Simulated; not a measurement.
# GaH5OSi: one molecule under many settings

Aim: run GaH5OSi under a spread of inputs, and see what each costs and gives.

Computed with an electronic-structure code, Gaussian basis. Level: the settings change from run to run.

### Step 1. The geometry

The structure was relaxed beforehand with PBE0-D4 in a triple-zeta def2 set.

SMILES `O[SiH2][GaH2]`, 8 atoms, charge 0, spin multiplicity 1.

Atoms are counted from 1 here; the program's logs count them from 0.

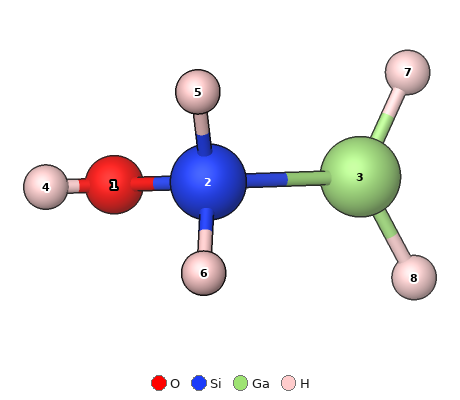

The geometry (oxygen red, silicon blue, gallium green, hydrogen pink); atoms are numbered from 1 in the order of the file.

Coordinates:

```mol
GaH5OSi
  3D, bonds by distance, orders not assigned

  8  7  0  0  0  0  0  0  0  0999 V2000
   -1.4280    0.0124   -1.0417 O   0  0
   -0.2359    0.7463   -0.1461 Si  0  0
    1.0482   -1.1155    0.7255 Ga  0  0
   -2.0618    0.5798   -1.4833 H   0  0
    0.5698    1.6721   -0.9998 H   0  0
   -0.8329    1.6046    0.9225 H   0  0
    2.2647   -1.7112   -0.0757 H   0  0
    0.6760   -1.7885    2.0986 H   0  0
  1  2  8  0
  2  3  8  0
  1  4  8  0
  2  5  8  0
  2  6  8  0
  3  7  8  0
  3  8  8  0
M  END
```

### Step 2. revPBE0/def2-SVP

This run has D3(BJ) with three-body dispersion, the search for lower states set to full.

in.yaml

```yaml
crystal:
  periodic: [false, false, false]
  atoms:
    - {symbol: O, position_ang: [-1.428004, 0.012375, -1.041690]}
    - {symbol: Si, position_ang: [-0.235870, 0.746314, -0.146121]}
    - {symbol: Ga, position_ang: [1.048152, -1.115506, 0.725538]}
    - {symbol: H, position_ang: [-2.061796, 0.579848, -1.483323]}
    - {symbol: H, position_ang: [0.569752, 1.672124, -0.999831]}
    - {symbol: H, position_ang: [-0.832882, 1.604558, 0.922518]}
    - {symbol: H, position_ang: [2.264654, -1.711218, -0.075712]}
    - {symbol: H, position_ang: [0.676004, -1.788496, 2.098620]}
basis:
  gaussian: {orbitals: def2-SVP}
hamiltonian: {xc: {name: revPBE0}, dispersion: d3bjatm}
scf: {lower_state_search: full}
output: {forces: true}
```

Launch:

```
> dft run in.yaml --threads 2 --pin off --events-out ev --progress --plain --max-ram 4352MiB
```

Log, shortened:

```text
Functional definition: revPBE0
  name "revPBE0"
  cite "Zhang & Yang, Phys. Rev. Lett. 80, 890 (1998) doi:10.1103/PhysRevLett.80.890"
  cite "Adamo & Barone, J. Chem. Phys. 110, 6158 (1999) doi:10.1063/1.478522"
  cite "Perdew, Burke & Ernzerhof, Phys. Rev. Lett. 77, 3865 (1996) doi:10.1103/PhysRevLett.77.3865"
[...]
878 factors; integrals over basis functions are off by at most 1.1e-3 eV
[...]
mean field -62367.29707344 eV, -2291.9558933766 hartree, gradient 1.4e-5 eV, S^2 0.000000; 0 other end points of the search recorded, 0 dependent functions left out
[...]
reference -62367.29711179 eV, -2291.9558947859 hartree; 29, 29 occupied and 60, 60 virtual orbitals, 878 factors
Total energy: -62367.57427334 eV, -2291.9660802850 hartree
Atom 0 at    -1.428004     0.012375    -1.041690 Å, force    -0.366036    -0.457289    -0.283134 eV/Å
Atom 1 at    -0.235870     0.746314    -0.146121 Å, force     0.373132     0.173087     0.278364 eV/Å
Atom 2 at     1.048152    -1.115506     0.725538 Å, force    -0.024884     0.056185    -0.016165 eV/Å
Atom 3 at    -2.061796     0.579848    -1.483323 Å, force    -0.101401     0.102826    -0.070374 eV/Å
Atom 4 at     0.569752     1.672124    -0.999831 Å, force     0.117261     0.098559    -0.063155 eV/Å
Atom 5 at    -0.832882     1.604558     0.922518 Å, force    -0.027476     0.091599     0.135323 eV/Å
Atom 6 at     2.264654    -1.711218    -0.075712 Å, force     0.050862    -0.030704    -0.039909 eV/Å
Atom 7 at     0.676004    -1.788496     2.098620 Å, force    -0.021458    -0.034262     0.059051 eV/Å
Dipole moment:    -0.109567     0.222543    -0.071869 e Å
```

Run time: 2 s. Hardware: 2 threads of Arm Neoverse V1, shared host.

Largest force 0.651 eV/Å, dipole 1.24 D.

### Step 3. LC-wPBE/6-31G*

This run has density fitting with def2-universal-jkfit, the search for lower states set to light.

in.yaml: that of step 2 with these lines changed.

```diff
@@ -12,5 +12,5 @@
 basis:
-  gaussian: {orbitals: def2-SVP}
-hamiltonian: {xc: {name: revPBE0}, dispersion: d3bjatm}
-scf: {lower_state_search: full}
+  gaussian: {orbitals: "6-31G*", fitting: {mean_field: def2-universal-jkfit}}
+hamiltonian: {xc: {name: LC-wPBE}}
+scf: {lower_state_search: light}
 output: {forces: true}
```

Same command.

Log, shortened:

```text
Functional definition: LC-wPBE
  name "LC-wPBE"
  cite "Vydrov & Scuseria, J. Chem. Phys. 125, 234109 (2006) doi:10.1063/1.2409292"
  cite "Heyd & Scuseria, J. Chem. Phys. 120, 7274 (2004) doi:10.1063/1.1668634"
  cite "Ernzerhof & Perdew, J. Chem. Phys. 109, 3313 (1998) doi:10.1063/1.476928"
  cite "Perdew, Burke & Ernzerhof, Phys. Rev. Lett. 77, 3865 (1996) doi:10.1103/PhysRevLett.77.3865"
  parent pbe
[...]
561 factors; integrals over basis functions are off by at most 8.4e-2 eV
561 factors; integrals over basis functions are off by at most 2.9e-6 eV
[...]
mean field -62365.90675853 eV, -2291.9048002462 hartree, gradient 2.1e-5 eV, S^2 0.000000; 0 other end points of the search recorded, 0 dependent functions left out
[...]
reference -62365.90675854 eV, -2291.9048002465 hartree; 29, 29 occupied and 50, 50 virtual orbitals, 561 factors
Total energy: -62365.90675854 eV, -2291.9048002465 hartree
Atom 0 at    -1.428004     0.012375    -1.041690 Å, force    -0.083259    -0.325379    -0.072239 eV/Å
Atom 1 at    -0.235870     0.746314    -0.146121 Å, force     0.311405    -0.036118     0.225998 eV/Å
Atom 2 at     1.048152    -1.115506     0.725538 Å, force    -0.040493     0.111406    -0.025575 eV/Å
Atom 3 at    -2.061796     0.579848    -1.483323 Å, force    -0.162081     0.159502    -0.112597 eV/Å
Atom 4 at     0.569752     1.672124    -0.999831 Å, force     0.020009    -0.023137     0.045748 eV/Å
Atom 5 at    -0.832882     1.604558     0.922518 Å, force     0.050473    -0.021691     0.004077 eV/Å
Atom 6 at     2.264654    -1.711218    -0.075712 Å, force    -0.123903     0.064035     0.071130 eV/Å
Atom 7 at     0.676004    -1.788496     2.098620 Å, force     0.027849     0.071382    -0.136542 eV/Å
Dipole moment:    -0.108184     0.265888    -0.069314 e Å
```

Run time: 1.5 s. Hardware: 2 threads of Arm Neoverse V1, shared host.

Largest force 0.386 eV/Å, dipole 1.42 D.

### Step 4. B97/aug-pcseg-2

Set apart from the defaults: atoms shaken by 0.08 Å, a point charge of -1.00 e beside it, the search for lower states set to full.

in.yaml

```yaml
crystal:
  periodic: [false, false, false]
  atoms:
    - {symbol: O, position_ang: [-1.432309, -0.023887, -1.123095]}
    - {symbol: Si, position_ang: [-0.153362, 0.840382, -0.129423]}
    - {symbol: Ga, position_ang: [1.176934, -1.224060, 0.782138]}
    - {symbol: H, position_ang: [-2.098190, 0.351636, -1.450297]}
    - {symbol: H, position_ang: [0.572462, 1.651151, -0.915519]}
    - {symbol: H, position_ang: [-0.817199, 1.677819, 0.967922]}
    - {symbol: H, position_ang: [2.379234, -1.695448, -0.130964]}
    - {symbol: H, position_ang: [0.718353, -1.731946, 2.163320]}
basis:
  gaussian: {orbitals: aug-pcseg-2, point_charges: [{charge: -1.00, position_ang: [6.185, 0.722, -0.585]}]}
hamiltonian: {xc: {name: B97}}
scf: {lower_state_search: full}
output: {forces: true}
```

The command is unchanged.

Log, shortened:

```text
Functional definition: B97
  name "B97"
  cite "Becke, J. Chem. Phys. 107, 8554 (1997) doi:10.1063/1.475007"
[...]
      + integral(e_c_pw_opposite_spin*poly(b97_u_opposite, cos0, cos1, cos2))
1313 factors; their error is unknown
[...]
mean field -62381.70671440 eV, -2292.4854379147 hartree, gradient 2.9e-5 eV, S^2 0.000000; 0 other end points of the search recorded, 0 dependent functions left out
[...]
reference -62381.70675673 eV, -2292.4854394702 hartree; 29, 29 occupied and 241, 241 virtual orbitals, 1313 factors
Total energy: -62381.70675673 eV, -2292.4854394702 hartree
Atom 0 at    -1.432309    -0.023887    -1.123095 Å, force    10.263618    -3.840168     5.555625 eV/Å
Atom 1 at    -0.153362     0.840382    -0.129423 Å, force    -3.329887    -4.084266     1.423066 eV/Å
Atom 2 at     1.176934    -1.224060     0.782138 Å, force    -0.039499     1.359288    -0.974281 eV/Å
Atom 3 at    -2.098190     0.351636    -1.450297 Å, force    -8.321719     5.162213    -4.027537 eV/Å
Atom 4 at     0.572462     1.651151    -0.915519 Å, force     1.701946     2.194755    -2.107505 eV/Å
Atom 5 at    -0.817199     1.677819     0.967922 Å, force     0.136757    -0.263447    -0.532572 eV/Å
Atom 6 at     2.379234    -1.695448    -0.130964 Å, force    -0.297184    -0.172488     0.259872 eV/Å
Atom 7 at     0.718353    -1.731946     2.163320 Å, force    -0.058817    -0.352823     0.367629 eV/Å
Dipole moment:     0.358572     0.130738     0.056372 e Å
```

Wall time 21 s (2 threads of Arm Neoverse V1, shared host); peak memory 0.89 GiB.

Largest force 12.286 eV/Å, dipole 1.85 D.

### Step 5. B3LYP/ANO-RCC-VTZP

Options: density fitting with cc-pVTZ-jkfit, high accuracy.

in.yaml

```yaml
crystal:
  periodic: [false, false, false]
  atoms:
    - {symbol: O, position_ang: [-1.428004, 0.012375, -1.041690]}
    - {symbol: Si, position_ang: [-0.235870, 0.746314, -0.146121]}
    - {symbol: Ga, position_ang: [1.048152, -1.115506, 0.725538]}
    - {symbol: H, position_ang: [-2.061796, 0.579848, -1.483323]}
    - {symbol: H, position_ang: [0.569752, 1.672124, -0.999831]}
    - {symbol: H, position_ang: [-0.832882, 1.604558, 0.922518]}
    - {symbol: H, position_ang: [2.264654, -1.711218, -0.075712]}
    - {symbol: H, position_ang: [0.676004, -1.788496, 2.098620]}
basis:
  gaussian: {orbitals: ANO-RCC-VTZP, fitting: {mean_field: cc-pVTZ-jkfit}}
hamiltonian: {xc: {name: B3LYP}}
accuracy: high
```

The command is unchanged.

Log, shortened:

```text
Functional definition: B3LYP
  name "B3LYP"
  cite "Stephens, Devlin, Chabalowski & Frisch, J. Phys. Chem. 98, 11623 (1994) doi:10.1021/j100096a001"
  cite "Becke, Phys. Rev. A 38, 3098 (1988) doi:10.1103/PhysRevA.38.3098"
  cite "Lee, Yang & Parr, Phys. Rev. B 37, 785 (1988) doi:10.1103/PhysRevB.37.785"
  cite "Vosko, Wilk & Nusair, Can. J. Phys. 58, 1200 (1980) doi:10.1139/p80-159"
[...]
557 factors; integrals over basis functions are off by at most 4.5e-1 eV
[...]
mean field -62924.22449532 eV, -2312.4225986318 hartree, gradient 3.3e-8 eV, S^2 0.000000; 0 other end points of the search recorded, 0 dependent functions left out
reference -62924.22454343 eV, -2312.4226003999 hartree; 29, 29 occupied and 148, 148 virtual orbitals, 557 factors
Total energy: -62924.22454343 eV, -2312.4226003999 hartree
Relativity: scalar
```

Wall time 13 s (2 threads of Arm Neoverse V1, shared host).

### Step 6. B2PLYP/STO-3G

Set apart from the defaults: charge +1, multiplicity 2, atoms shaken by 0.08 Å, density fitting with def2-universal-jkfit.

in.yaml

```yaml
crystal:
  periodic: [false, false, false]
  atoms:
    - {symbol: O, position_ang: [-1.466185, 0.014559, -1.029622]}
    - {symbol: Si, position_ang: [-0.319576, 0.794378, -0.210381]}
    - {symbol: Ga, position_ang: [1.020090, -1.169641, 0.698702]}
    - {symbol: H, position_ang: [-2.256196, 0.380041, -1.444887]}
    - {symbol: H, position_ang: [0.531666, 1.699875, -0.983691]}
    - {symbol: H, position_ang: [-0.820658, 1.671244, 0.918805]}
    - {symbol: H, position_ang: [2.177678, -1.684066, 0.058728]}
    - {symbol: H, position_ang: [0.671294, -1.705095, 2.152373]}
basis:
  gaussian: {orbitals: STO-3G, fitting: {mean_field: def2-universal-jkfit}}
total_charge: 1
magnetization: {spin_polarized: true, initial_magnetization: 1}
hamiltonian: {xc: {name: B2PLYP}}
output: {forces: true}
```

Same command.

Log, shortened:

```text
Functional definition: B2PLYP
  name "B2PLYP"
  cite "Grimme, J. Chem. Phys. 124, 034108 (2006) doi:10.1063/1.2148954"
  cite "Becke, Phys. Rev. A 38, 3098 (1988) doi:10.1103/PhysRevA.38.3098"
  cite "Lee, Yang & Parr, Phys. Rev. B 37, 785 (1988) doi:10.1103/PhysRevB.37.785"
[...]
561 factors; integrals over basis functions are off by at most 1.6e-2 eV
[...]
mean field -61625.23525185 eV, -2264.6856244209 hartree, gradient 1.6e-6 eV, S^2 0.750896; 6 other end points of the search recorded, 0 dependent functions left out
15 core orbitals not correlated: weight in the atoms' cores, before any rotation towards them, 0.999 or more for the frozen orbitals, at most 0.001 for the correlated occupied ones
reference -61625.23537765 eV, -2264.6856290438 hartree; 14, 13 occupied and 8, 9 virtual orbitals, 561 factors
second order -3.66301889 eV of doubles, -0.00000000 eV of singles
[...]
Total energy: -61626.22439275 eV, -2264.7219746783 hartree
Atom 0 at    -1.466185     0.014559    -1.029622 Å, force     0.990815    -2.954440    -0.003286 eV/Å
Atom 1 at    -0.319576     0.794378    -0.210381 Å, force    -0.664281     3.176115     0.840792 eV/Å
Atom 2 at     1.020090    -1.169641     0.698702 Å, force    -2.014455     1.434157     1.616954 eV/Å
Atom 3 at    -2.256196     0.380041    -1.444887 Å, force    -1.257174     1.610428    -0.428043 eV/Å
Atom 4 at     0.531666     1.699875    -0.983691 Å, force     0.264542    -0.755572     0.084204 eV/Å
Atom 5 at    -0.820658     1.671244     0.918805 Å, force     0.625326    -1.323111    -0.603371 eV/Å
Atom 6 at     2.177678    -1.684066     0.058728 Å, force     1.580219    -1.091613    -0.611631 eV/Å
Atom 7 at     0.671294    -1.705095     2.152373 Å, force     0.475007    -0.095965    -0.895621 eV/Å
Dipole moment:     0.107126    -0.015801     0.164482 e Å
```

Run time: 13 s. Hardware: 2 threads of Arm Neoverse V1, shared host.

Largest force 3.352 eV/Å, ⟨S²⟩ 0.751.

(Part 1 of 2 ends here.)
